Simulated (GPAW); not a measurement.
# AlP: what the settings do to the optical spectrum

Settings are changed, step by step, from a base run on AlP. The cell comes from an older database entry, whose edges can differ from later determinations, mostly by under a per cent.

Method: DFT, PBE, plane-wave PAW (GPAW data sets), scalar-relativistic, RPA, optical limit, in GPAW 26.7.0.

The database entry behind the starting cell differs from later determinations by our own check (0.1 to 0.3 % short, probably kX units), so it need not match the best structure at ambient conditions.

## 1. The starting structure

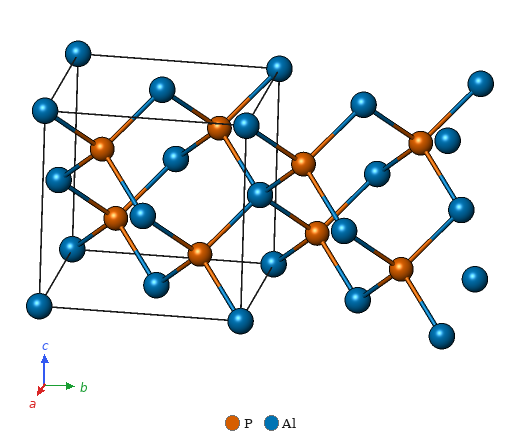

Start, viewed slightly off an axis; phosphorus orange, aluminium blue. 1×2×1 cells are drawn. This picture shows the conventional cell, with its axes. Bonds to atoms that aren't drawn are left out. Some periodic images of atoms are drawn too.

## 2. Ground state

First the ground state: is it a metal or has it a gap?

This step: DFT, PBE, plane-wave PAW (GPAW data sets), scalar-relativistic, ground state (GPAW 26.7.0).

gs.py reads:

```python
from ase import Atoms
from ase.dft.bandgap import bandgap
from gpaw import GPAW, PW, FermiDirac

atoms = Atoms(['P', 'Al'],
              cell=[[0.000000000000, 2.725500000000, 2.725500000000],
                    [2.725500000000, 0.000000000000, 2.725500000000],
                    [2.725500000000, 2.725500000000, 0.000000000000]],
              scaled_positions=[[0.750000000000, 0.750000000000, 0.750000000000],
                                [0.000000000000, 0.000000000000, 0.000000000000]],
              pbc=[True, True, True])
atoms.calc = GPAW(mode=PW(500), xc='PBE', kpts={'size': (7, 7, 7), 'gamma': True},
                  occupations=FermiDirac(0.05), maxiter=150, txt='gs.txt')
print('energy (eV)', atoms.get_potential_energy())
print('Fermi level (eV)', atoms.calc.get_fermi_level())
print('valence electrons', atoms.calc.get_number_of_electrons())
print('gap (eV)', bandgap(atoms.calc, output=None)[0])
print('direct gap (eV)', bandgap(atoms.calc, direct=True, output=None)[0])
atoms.calc.write('gs.gpw')
```

Started as:

```
$ OMP_NUM_THREADS=1 python gs.py
```

Numbers of over 12 decimals in the logs are rounded to 6 here.

The program printed:

```text
__  _  _
 | _ |_)|_||  |
 |__||  | ||/\| - 26.7.0

Versions:
  Python: 3.12.14
  ASE:    3.29.0
  Numpy:  2.5.5
  Scipy:  1.18.1
  Libxc:  7.0.0

Input parameters:
  mode=PW(ecut=500.0),
  kpts=MonkhorstPack(size=(7, 7, 7), gamma=True),
  maxiter=150,
  occupations=Occupations(name='fermi-dirac', width=0.05, fixmagmom=False),
  xc=XC(name='PBE')

Diagonalizing LCAO Hamiltonian
Converting LCAO to pw mode

[...]
|          6 |         8.862 |     0.000 |
|          7 |         8.862 |     0.000 |

Gap: 1.696 eV
Transition (v -> c):
  (s=0, k=0, n=3, [0.00, 0.00, 0.00]) -> (s=0, k=16, n=4, [0.43, 0.43, 0.00])
Direct/indirect transitions are different
Direct gap: 3.343 eV
Transition at: (s=0, k=0, n=3, [0.00, 0.00, 0.00])

--- standard output ---
energy (eV) -10.323186
Fermi level (eV) 5.133052
valence electrons 8.0
gap (eV) 1.696117
direct gap (eV) 3.343276
[key lines of the parts left out:]
Converged in 8 steps
Free energy:     -10.323186
dipole moment: (-6.402293, -6.402293, -6.402293)  # |e|*Ang
```

Elapsed: 4.2 s, on 1 thread of Intel Xeon Platinum 8488C (Sapphire Rapids), shared host; peak memory 0.13 GiB.

Read-outs, printed or worked out from the files:

```
energy                 : -10.32 eV
Fermi energy           : 5.133 eV
gap on the k-mesh      : 1.696 eV
direct gap on the mesh : 3.343 eV
electrons              : 8
```

There is a gap, 1.70 eV on this mesh (points off the mesh can give less), so no carriers' term is needed.

## 3. Bands for the response

At the fixed density, many empty bands are solved on the mesh of the response, since the spectrum sums over them.

This step: DFT, PBE, plane-wave PAW (GPAW data sets), scalar-relativistic, bands at fixed density (GPAW 26.7.0).

nscf.py reads:

```python
from ase.dft.bandgap import bandgap
from gpaw import GPAW, FermiDirac

calc = GPAW('gs.gpw').fixed_density(kpts={'size': (11, 11, 11), 'gamma': True}, nbands=31, convergence={'bands': 25},
                                    occupations=FermiDirac(0.001), txt='nscf.txt')
print('gap (eV)', bandgap(calc, output=None)[0])
print('direct gap (eV)', bandgap(calc, direct=True, output=None)[0])
print('top band over the Fermi level (eV)', min(calc.get_eigenvalues(kpt=k)[24] for k in range(len(calc.get_ibz_k_points()))) - calc.get_fermi_level())
calc.write('full.gpw', mode='all')
```

Started as:

```
$ OMP_NUM_THREADS=1 python nscf.py
```

The program printed:

```text
Diagonalizing LCAO Hamiltonian
Converting LCAO to pw mode
convergence criteria:
- Maximum integral of absolute [eigenst]ate change: 4e-08 eV^2 / valence electron
maximum number of iterations: 150

SCF iterations
|iter     |      energy | eigst |  dens |
|iter:   1||             | +3.43 |       |
|iter:   2||             | +1.68 |       |
|iter:   3||             | -0.48 |       |
[...]
|iter:   7||             | -5.89 |       |
|iter:   8||             | -6.90 |       |
|iter:   9||             | -7.61c|       |
SCF steps: 9
  __  _  _
 | _ |_)|_||  |
 |__||  | ||/\| - 26.7.0

Versions:
  Python: 3.12.14
  ASE:    3.29.0
  Numpy:  2.5.5
  Scipy:  1.18.1
  Libxc:  7.0.0

Input parameters:
  mode=PW(ecut=500.0),
  convergence={'bands': 25},
  gpts=array([20, 20, 20]),
  kpts=MonkhorstPack(size=(11, 11, 11), gamma=True),
  maxiter=150,
  nbands=31,
  occupations=Occupations(name='fermi-dirac', width=0.001, fixmagmom=False),
  parallel={},
  xc=XC(name='PBE')

--- standard output ---
gap (eV) 1.619547
direct gap (eV) 3.343276
top band over the Fermi level (eV) 27.584211
```

Wall time 15 s (1 thread); peak memory 0.18 GiB.

Read-outs, printed or worked out from the files:

- gap on the k-mesh: 1.620 eV

## 4. Dielectric function, RPA

Transitions between filled and empty bands, summed over the zone, give the optical response, so mesh, band count and broadening shape it.

The induced potential is part of this response.

This step: DFT, PBE, plane-wave PAW (GPAW data sets), scalar-relativistic, RPA, optical limit (GPAW 26.7.0).

df.py reads:

```python
from gpaw.response.df import DielectricFunction

df = DielectricFunction('full.gpw', frequencies={'type': 'nonlinear', 'domega0': 0.03, 'omega2': 8},
                        ecut=50,
                        eta=0.15,
                        nbands=25,
                        txt='df.txt')
for direction in ['x']:
    df.get_dielectric_function(xc='RPA', direction=direction, filename=f'df_{direction}.csv')
```

Started as:

```
$ OMP_NUM_THREADS=1 python df.py
```

The program printed:

```text
Using integrator: PointIntegrator
NonLinearFrequencyDescriptor(from 0.000 to 44.193 eV, 449 points)
Nonperiodic BCs:  [False False False]
Using integrator: PointIntegrator
NonLinearFrequencyDescriptor(from 0.000 to 44.193 eV, 449 points)
Nonperiodic BCs:  [False False False]

Calculating chi0 body with:
    Ground state adapter containing:
    Number of spins: 1
    Number of kpoints: 1331
    Number of irreducible kpoints: 56
    Number of completely occupied states: 4
    Number of partially occupied states: 4

    Linear response parametrization:
    q_c: [0.0, 0.0, 0.0]
[...]
Calculating chi0 optical extensions with:
    Ground state adapter containing:
    Number of spins: 1
    Number of kpoints: 1331
    Number of irreducible kpoints: 56
    Number of completely occupied states: 4
    Number of partially occupied states: 4

    Linear response parametrization:
    Number of frequency points: 449
    Planewave cutoff: 50.0
    Number of bands: 25
    Number of planewaves: 27
    Broadening (eta): 0.15
Integrating chi0 head and wings.

Symmetries of q_c:
    Direct symmetries (Uq -> q): 24
    Indirect symmetries (TUq -> q): 24
In total 48 allowed symmetries.

56 groups of equivalent kpoints. 95.792637% reduction.

Integral kind: spectral function wings
```

Run time: 3.4 s. Hardware: 1 thread; peak memory 0.21 GiB.

Numbers from this step:

| Property | Result |
| --- | --- |
| electronic dielectric constant ε∞, mean over x, y and z (by symmetry where fewer were run) | 7.623 |
| main peak of Im epsilon, first axis | 4.516 eV |

Values under the direct gap are tails of Lorentzian lines. Table of Im ε, E ∥ x by photon energy; read off at these points:

| photon energy (eV) | Im ε, E ∥ x |
| --- | --- |
| 0.0 | 0 |
| 1.0 | 0.0894 |
| 2.0 | 0.252 |
| 3.0 | 0.921 |
| 4.0 | 11.8 |
| 4.5 | 20.8 |
| 5.0 | 15.8 |
| 5.7 | 13.8 |
| 6.0 | 7.88 |
| 7.0 | 4.54 |
| 8.0 | 4.05 |
| 9.0 | 2.25 |
| 10.0 | 1.65 |
| 11.0 | 1.08 |
| 12.0 | 0.886 |
| 13.0 | 0.500 |

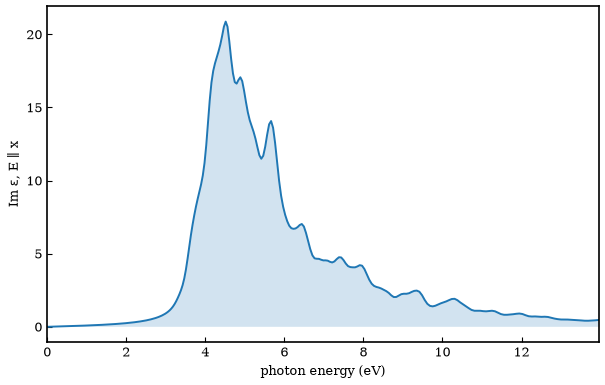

Im ε, E ∥ x, plotted against photon energy.

## 5. Scissors of 0.4 eV

A scissors shift moves all empty bands up rigidly, as a cheap stand-in for the quasiparticle correction.

df.py, as its differences from that of step 4:

```diff
@@ -6,2 +6,3 @@
                         nbands=25,
+                        eshift=0.4,
                         txt='df.txt')
```

Started as:

```
$ OMP_NUM_THREADS=1 python df.py
```

The program printed:

```text
Using integrator: PointIntegrator
NonLinearFrequencyDescriptor(from 0.000 to 44.193 eV, 449 points)
Nonperiodic BCs:  [False False False]
Using integrator: PointIntegrator
NonLinearFrequencyDescriptor(from 0.000 to 44.193 eV, 449 points)
Nonperiodic BCs:  [False False False]

Calculating chi0 body with:
    Ground state adapter containing:
    Number of spins: 1
    Number of kpoints: 1331
    Number of irreducible kpoints: 56
    Number of completely occupied states: 4
    Number of partially occupied states: 4

    Linear response parametrization:
    q_c: [0.0, 0.0, 0.0]
[...]
Calculating chi0 optical extensions with:
    Ground state adapter containing:
    Number of spins: 1
    Number of kpoints: 1331
    Number of irreducible kpoints: 56
    Number of completely occupied states: 4
    Number of partially occupied states: 4

    Linear response parametrization:
    Number of frequency points: 449
    Planewave cutoff: 50.0
    Number of bands: 25
    Number of planewaves: 27
    Broadening (eta): 0.15
Integrating chi0 head and wings.

Symmetries of q_c:
    Direct symmetries (Uq -> q): 24
    Indirect symmetries (TUq -> q): 24
In total 48 allowed symmetries.

56 groups of equivalent kpoints. 95.792637% reduction.

Integral kind: spectral function wings
```

Run time: 3.4 s. Hardware: 1 thread; peak memory 0.21 GiB.

Numbers from this step:

| Quantity | Value |
| --- | --- |
| electronic dielectric constant ε∞, mean over x, y and z (by symmetry where fewer were run) | 7.162 |
| main peak of Im epsilon, first axis | 4.917 eV |

The runs together. The Im ε by photon energy; read off at these points:

| photon energy (eV) | base run | scissors of 0.4 eV |
| --- | --- | --- |
| 0.00 | 0 | 0 |
| 0.50 | 0.0415 | 0.0323 |
| 1.00 | 0.0894 | 0.0688 |
| 1.50 | 0.153 | 0.115 |
| 2.00 | 0.252 | 0.181 |
| 2.50 | 0.437 | 0.289 |
| 3.00 | 0.921 | 0.504 |
| 3.50 | 3.77 | 1.14 |
| 4.00 | 11.8 | 5.60 |
| 4.50 | 20.8 | 15.1 |
| 4.93 | 16.8 | 20.9 |
| 5.00 | 15.8 | 19.7 |
| 5.50 | 12.1 | 14.4 |
| 5.66 | 14.1 | 13.0 |
| 6.00 | 7.88 | 13.7 |
| 6.50 | 6.81 | 7.09 |
| 7.00 | 4.54 | 5.91 |
| 7.50 | 4.55 | 4.55 |
| 8.00 | 4.05 | 4.22 |
| 8.50 | 2.55 | 3.54 |
| 9.00 | 2.25 | 2.41 |
| 9.50 | 2.08 | 2.29 |
| 10.00 | 1.65 | 1.66 |
| 10.50 | 1.58 | 1.76 |
| 11.00 | 1.08 | 1.41 |
| 11.50 | 0.858 | 1.07 |
| 12.00 | 0.886 | 0.834 |
| 12.50 | 0.683 | 0.804 |
| 13.00 | 0.500 | 0.695 |
| 13.50 | 0.439 | 0.505 |

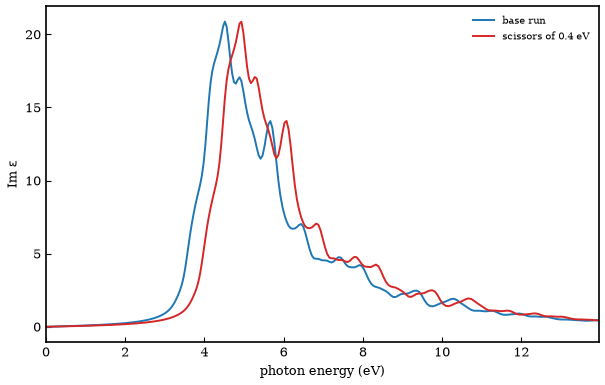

Im ε, plotted against photon energy.

ε∞ goes from 7.62 to 7.16 and the main peak goes from 4.52 to 4.92 eV, at about the same cost with the bands' step included (this step alone took 3.4 s, against 3.4 s).

## 6. Scissors of 0.8 eV

The gap is opened by hand; the transitions move up and the static response falls.

df.py, as its differences from that of step 5:

```diff
@@ -6,3 +6,3 @@
                         nbands=25,
-                        eshift=0.4,
+                        eshift=0.8,
                         txt='df.txt')
```

Started as:

```
$ OMP_NUM_THREADS=1 python df.py
```

The program printed:

```text
Using integrator: PointIntegrator
NonLinearFrequencyDescriptor(from 0.000 to 44.193 eV, 449 points)
Nonperiodic BCs:  [False False False]
Using integrator: PointIntegrator
NonLinearFrequencyDescriptor(from 0.000 to 44.193 eV, 449 points)
Nonperiodic BCs:  [False False False]

Calculating chi0 body with:
    Ground state adapter containing:
    Number of spins: 1
    Number of kpoints: 1331
    Number of irreducible kpoints: 56
    Number of completely occupied states: 4
    Number of partially occupied states: 4

    Linear response parametrization:
    q_c: [0.0, 0.0, 0.0]
[...]
Calculating chi0 optical extensions with:
    Ground state adapter containing:
    Number of spins: 1
    Number of kpoints: 1331
    Number of irreducible kpoints: 56
    Number of completely occupied states: 4
    Number of partially occupied states: 4

    Linear response parametrization:
    Number of frequency points: 449
    Planewave cutoff: 50.0
    Number of bands: 25
    Number of planewaves: 27
    Broadening (eta): 0.15
Integrating chi0 head and wings.

Symmetries of q_c:
    Direct symmetries (Uq -> q): 24
    Indirect symmetries (TUq -> q): 24
In total 48 allowed symmetries.

56 groups of equivalent kpoints. 95.792637% reduction.

Integral kind: spectral function wings
```

It took 3.3 s on 1 thread; peak memory 0.22 GiB.

This step gave:

```
electronic dielectric constant ε∞, mean over x, y and z (by symmetry where fewer were run) : 6.763
main peak of Im epsilon, first axis                                                        : 5.316 eV
```

The runs together. The Im ε by photon energy; read off at these points:

| photon energy (eV) | base run | scissors of 0.8 eV |
| --- | --- | --- |
| 0.0 | 0 | 0 |
| 1.0 | 0.0894 | 0.0542 |
| 2.0 | 0.252 | 0.136 |
| 3.0 | 0.921 | 0.327 |
| 4.0 | 11.8 | 1.48 |
| 4.5 | 20.8 | 7.35 |
| 5.0 | 15.8 | 17.5 |
| 5.3 | 12.5 | 20.8 |
| 5.7 | 13.8 | 17.1 |
| 6.0 | 7.88 | 13.6 |
| 7.0 | 4.54 | 6.78 |
| 8.0 | 4.05 | 4.46 |
| 9.0 | 2.25 | 3.03 |
| 10.0 | 1.65 | 2.40 |
| 11.0 | 1.08 | 1.89 |
| 12.0 | 0.886 | 1.11 |
| 13.0 | 0.500 | 0.734 |

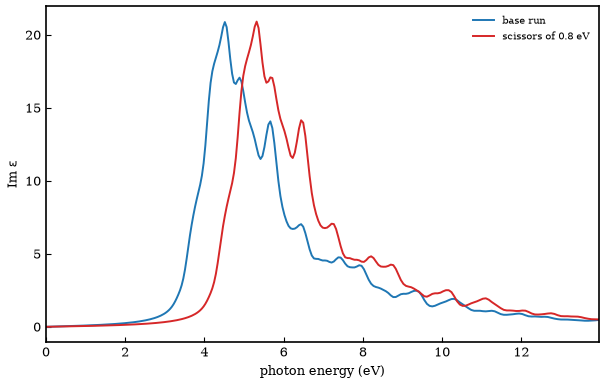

Im ε against photon energy.

ε∞ goes from 7.62 to 6.76 and the main peak goes from 4.52 to 5.32 eV, at about the same cost with the bands' step included (this step alone took 3.3 s, against 3.4 s).

## 7. Scissors of 1.2 eV

df.py, as its differences from that of step 6:

```diff
@@ -6,3 +6,3 @@
                         nbands=25,
-                        eshift=0.8,
+                        eshift=1.2,
                         txt='df.txt')
```

Started as:

```
$ OMP_NUM_THREADS=1 python df.py
```

The program printed:

```text
Using integrator: PointIntegrator
NonLinearFrequencyDescriptor(from 0.000 to 44.193 eV, 449 points)
Nonperiodic BCs:  [False False False]
Using integrator: PointIntegrator
NonLinearFrequencyDescriptor(from 0.000 to 44.193 eV, 449 points)
Nonperiodic BCs:  [False False False]

Calculating chi0 body with:
    Ground state adapter containing:
    Number of spins: 1
    Number of kpoints: 1331
    Number of irreducible kpoints: 56
    Number of completely occupied states: 4
    Number of partially occupied states: 4

    Linear response parametrization:
    q_c: [0.0, 0.0, 0.0]
[...]
Calculating chi0 optical extensions with:
    Ground state adapter containing:
    Number of spins: 1
    Number of kpoints: 1331
    Number of irreducible kpoints: 56
    Number of completely occupied states: 4
    Number of partially occupied states: 4

    Linear response parametrization:
    Number of frequency points: 449
    Planewave cutoff: 50.0
    Number of bands: 25
    Number of planewaves: 27
    Broadening (eta): 0.15
Integrating chi0 head and wings.

Symmetries of q_c:
    Direct symmetries (Uq -> q): 24
    Indirect symmetries (TUq -> q): 24
In total 48 allowed symmetries.

56 groups of equivalent kpoints. 95.792637% reduction.

Integral kind: spectral function wings
```

It took 3.5 s on 1 thread; peak memory 0.22 GiB.

This step gave:

- electronic dielectric constant ε∞, mean over x, y and z (by symmetry where fewer were run): 6.417
- main peak of Im epsilon, first axis: 5.716 eV

The runs together. Table of Im ε by photon energy; read off at these points:

| photon energy (eV) | base run | scissors of 1.2 eV |
| --- | --- | --- |
| 0.0 | 0 | 0 |
| 1.0 | 0.0894 | 0.0436 |
| 2.0 | 0.252 | 0.105 |
| 3.0 | 0.921 | 0.231 |
| 4.0 | 11.8 | 0.675 |
| 4.5 | 20.8 | 1.97 |
| 5.0 | 15.8 | 8.69 |
| 5.7 | 13.8 | 20.8 |
| 6.0 | 7.88 | 16.8 |
| 7.0 | 4.54 | 11.8 |
| 8.0 | 4.05 | 4.73 |
| 9.0 | 2.25 | 4.16 |
| 10.0 | 1.65 | 2.09 |
| 11.0 | 1.08 | 1.47 |
| 12.0 | 0.886 | 1.15 |
| 13.0 | 0.500 | 0.890 |

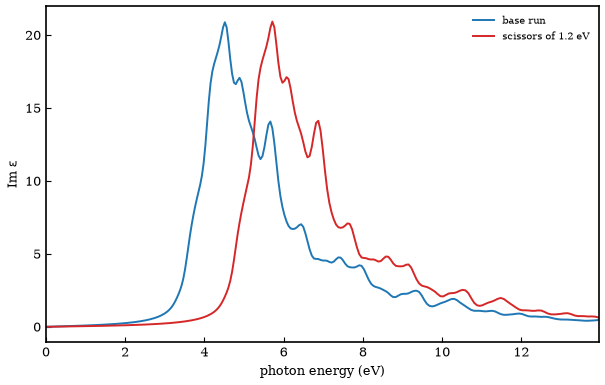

Im ε against photon energy.

ε∞ goes from 7.62 to 6.42 and the main peak goes from 4.52 to 5.72 eV, at about the same cost with the bands' step included (this step alone took 3.5 s, against 3.4 s).

## 8. Scissors of 1.6 eV

df.py, as its differences from that of step 7:

```diff
@@ -6,3 +6,3 @@
                         nbands=25,
-                        eshift=1.2,
+                        eshift=1.6,
                         txt='df.txt')
```

Started as:

```
$ OMP_NUM_THREADS=1 python df.py
```

The program printed:

```text
Using integrator: PointIntegrator
NonLinearFrequencyDescriptor(from 0.000 to 44.193 eV, 449 points)
Nonperiodic BCs:  [False False False]
Using integrator: PointIntegrator
NonLinearFrequencyDescriptor(from 0.000 to 44.193 eV, 449 points)
Nonperiodic BCs:  [False False False]

Calculating chi0 body with:
    Ground state adapter containing:
    Number of spins: 1
    Number of kpoints: 1331
    Number of irreducible kpoints: 56
    Number of completely occupied states: 4
    Number of partially occupied states: 4

    Linear response parametrization:
    q_c: [0.0, 0.0, 0.0]
[...]
Calculating chi0 optical extensions with:
    Ground state adapter containing:
    Number of spins: 1
    Number of kpoints: 1331
    Number of irreducible kpoints: 56
    Number of completely occupied states: 4
    Number of partially occupied states: 4

    Linear response parametrization:
    Number of frequency points: 449
    Planewave cutoff: 50.0
    Number of bands: 25
    Number of planewaves: 27
    Broadening (eta): 0.15
Integrating chi0 head and wings.

Symmetries of q_c:
    Direct symmetries (Uq -> q): 24
    Indirect symmetries (TUq -> q): 24
In total 48 allowed symmetries.

56 groups of equivalent kpoints. 95.792637% reduction.

Integral kind: spectral function wings
```

Run time: 3.5 s. Hardware: 1 thread; peak memory 0.21 GiB.

Read-outs, printed or worked out from the files:

- electronic dielectric constant ε∞, mean over x, y and z (by symmetry where fewer were run): 6.111
- main peak of Im epsilon, first axis: 6.115 eV

(Continued in part 2 of 2.)

[Machine, clock and banner lines and Python warnings are left out of the logs.]

[Logs are printed without paths, hosts, clocks, repeated set-up lines and the standing remarks that a program may print on its own settings, such as how far it seeks lower states.]

[Hosts, paths, dates, database ids (printed as entryN), source tags and the programs' standing remarks are cut or masked in the printed files.]
